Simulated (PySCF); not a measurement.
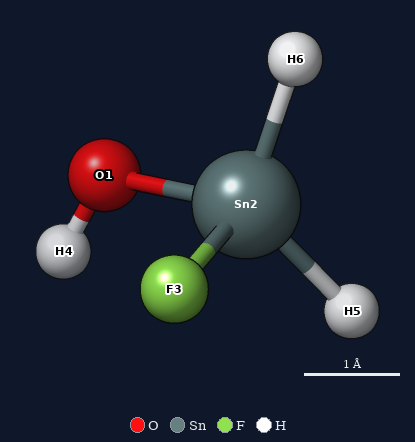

*The input geometry (ball-and-stick view, seen at a tilt; atoms are numbered from 1 in the order of the input). Sticks mark near contacts.*

**SnH3OF: polarizability calculation**

- system: SnH3OF
- method: B3LYP/SBKJC, RKS, core potentials sbkjc (PySCF 2.14.0)

The geometry comes from this level: PBE0-D4/def2-TZVP.

**Input (job.py)**
```python
import numpy
from pyscf import gto, dft
from pyscf.prop.polarizability import rks

molecule = gto.M(
    atom='mol.xyz',
    max_memory=1860,
    ecp={'O': 'sbkjc', 'Sn': 'sbkjc', 'F': 'sbkjc'},
    verbose=4,
    basis='sbkjc',
)

mf = dft.RKS(molecule)
mf.xc = 'b3lyp'
mf.kernel()

etot = mf.e_tot
print(f'total energy: {etot:.8f} hartree')
pol = rks.Polarizability(mf)
alpha = pol.polarizability()
print('isotropic polarizability %.4f bohr^3' % (numpy.trace(alpha) / 3))
alpha_w = pol.polarizability_with_freq(freq=0.0428)
```

**File mol.xyz**
```
6

O     -1.414400    -0.333000    -0.425000
Sn     0.302300     0.255900     0.283700
F      1.409100    -1.315100     0.302100
H     -1.368600    -0.685700    -1.316700
H      1.096100     1.317100    -0.782100
H      0.017500     0.696700     1.891900
```

Run as:
```bash
OMP_NUM_THREADS=1 python job.py
```

**Log**
```
PySCF version 2.14.0

[INPUT] num. atoms = 6
[INPUT] num. electrons = 20
[INPUT] charge = 0
[INPUT] spin (= nelec alpha-beta = 2S) = 0
[INPUT] symmetry False subgroup None
[INPUT] Mole.unit = angstrom
[INPUT] Symbol           X                Y                Z      unit          X                Y                Z       unit  Magmom
[INPUT]  1 O     -1.414400000000  -0.333000000000  -0.425000000000 AA   -2.672828630585  -0.629278799480  -0.803133602940 Bohr   0.0
[INPUT]  2 Sn     0.302300000000   0.255900000000   0.283700000000 AA    0.571264207456   0.483580915276   0.536115301539 Bohr   0.0
[INPUT]  3 F      1.409100000000  -1.315100000000   0.302100000000 AA    2.662813082125  -2.485178826416   0.570886262231 Bohr   0.0
[INPUT]  4 H     -1.368600000000  -0.685700000000  -1.316700000000 AA   -2.586279174080  -1.295785203614  -2.488202388215 Bohr   0.0
[INPUT]  5 H      1.096100000000   1.317100000000  -0.782100000000 AA    2.071328805136   2.488958278665  -1.477954802022 Bohr   0.0
[INPUT]  6 H      0.017500000000   0.696700000000   1.891900000000 AA    0.033070207180   1.316572190984   3.575172855065 Bohr   0.0

nuclear repulsion = 34.4212067863456
number of shells = 18
number of NR pGTOs = 61
number of NR cGTOs = 30
basis = sbkjc
ecp = {'O': 'sbkjc', 'Sn': 'sbkjc', 'F': 'sbkjc'}

******** <class 'pyscf.dft.rks.RKS'> ********
method = RKS
initial guess = minao
damping factor = 0
level_shift factor = 0
DIIS = <class 'pyscf.scf.diis.CDIIS'>
diis_start_cycle = 1
diis_space = 8
diis_damp = 0
SCF conv_tol = 1e-09
SCF conv_tol_grad = None
SCF max_cycles = 50
direct_scf = True
direct_scf_tol = 1e-13
XC library pyscf.dft.libxc version 7.0.0
    S. Lehtola, C. Steigemann, M. J.T. Oliveira, and M. A.L. Marques.,  SoftwareX 7, 1–5 (2018)
XC functionals = b3lyp
    P. J. Stephens, F. J. Devlin, C. F. Chabalowski, and M. J. Frisch.,  J. Phys. Chem. 98, 11623 (1994)
radial grids:
    Treutler-Ahlrichs [JCP 102, 346 (1995); DOI:10.1063/1.469408] (M4) radial grids

becke partition: Becke, JCP 88, 2547 (1988); DOI:10.1063/1.454033
pruning grids: <function nwchem_prune>
grids dens level: 3
symmetrized grids: False
atomic radii adjust function: <function treutler_atomic_radii_adjust>
small_rho_cutoff = 0
Set gradient conv threshold to 3.16228e-05
Initial guess from minao.
tot grids = 79728
init E= -43.110280748295
  HOMO = -0.0342227258688499  LUMO = 0.0465030371637321  gap/eV = 2.19666
cycle= 1 E= -43.1492529864385  delta_E= -0.039  |g|= 3.23  |ddm|= 4.69
  HOMO = -0.305590174097365  LUMO = -0.204842065197874  gap/eV = 2.74150
cycle= 2 E= -42.861267474356  delta_E= 0.288  |g|= 2.96  |ddm|= 4.57
  HOMO = -0.223105751879553  LUMO = -0.0433157035477121  gap/eV = 4.89234
cycle= 3 E= -45.2483224196466  delta_E= -2.39  |g|= 0.722  |ddm|= 2.97
  HOMO = -0.292529923706126  LUMO = -0.0541822064675141  gap/eV = 6.48577
cycle= 4 E= -45.2801175567025  delta_E= -0.0318  |g|= 0.648  |ddm|= 1.06
  HOMO = -0.322079919392017  LUMO = -0.0363430099258963  gap/eV = 7.77530
cycle= 5 E= -45.3692759134757  delta_E= -0.0892  |g|= 0.0329  |ddm|= 0.461
  HOMO = -0.31764192120672  LUMO = -0.0352017539090637  gap/eV = 7.68559
cycle= 6 E= -45.3695596206683  delta_E= -0.000284  |g|= 0.00596  |ddm|= 0.0448
  HOMO = -0.318603304667894  LUMO = -0.0353927096974005  gap/eV = 7.70655
cycle= 7 E= -45.3695735859568  delta_E= -1.4e-05  |g|= 0.00101  |ddm|= 0.00967
  HOMO = -0.318859657178354  LUMO = -0.035454940493024  gap/eV = 7.71184
cycle= 8 E= -45.3695739795566  delta_E= -3.94e-07  |g|= 0.00013  |ddm|= 0.00164
  HOMO = -0.318849966219587  LUMO = -0.0354533745934702  gap/eV = 7.71161
cycle= 9 E= -45.369573988541  delta_E= -8.98e-09  |g|= 2.84e-05  |ddm|= 0.000263
  HOMO = -0.318846679130415  LUMO = -0.0354538914913956  gap/eV = 7.71151
cycle= 10 E= -45.3695739888165  delta_E= -2.75e-10  |g|= 3.21e-06  |ddm|= 4.2e-05
  HOMO = -0.318846621285858  LUMO = -0.035453319167285  gap/eV = 7.71152
```

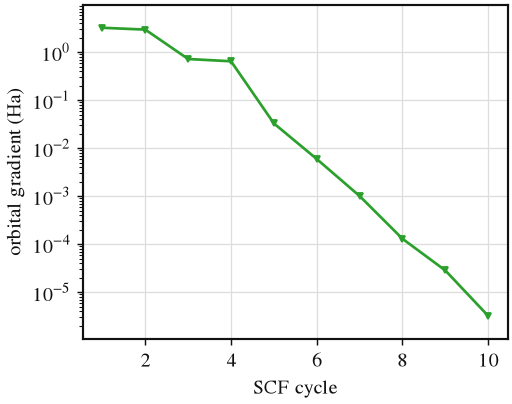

*Convergence of the self-consistent field: orbital gradient against the SCF cycle.*

The residual falls at every step.

```
Extra cycle  E= -45.369573988821  delta_E= -4.5e-12  |g|= 2.63e-06  |ddm|= 9.34e-06
converged SCF energy = -45.369573988821
total energy: -45.36957399 hartree
Isotropic polarizability 29.0007223375
Polarizability anisotropy 3.4977455898
isotropic polarizability 29.0007 bohr^3
```

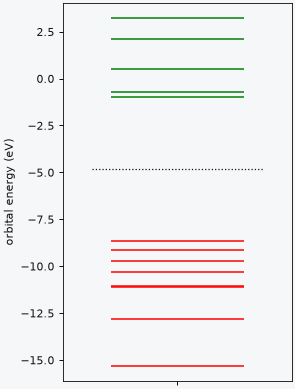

*Orbital energies near the frontier; the dotted line parts filled from empty levels, and levels within 0.02 eV of each other stand side by side.*

Highest filled −8.68 eV, lowest empty −0.96 eV, 7.72 eV apart.

**Key numbers**

| quantity | value |
| --- | --- |
| outcome | converged |
| total energy | −45.369574 hartree |
| basis functions | 30 |
| HOMO | −8.68 eV |
| LUMO | −0.96 eV |
| dipole moment | 3.09 D |
| hardware | 1 thread of Arm Neoverse V1, 24 GiB of memory available, shared host |
| wall time | 19 s |
| peak memory | 0.23 GiB |
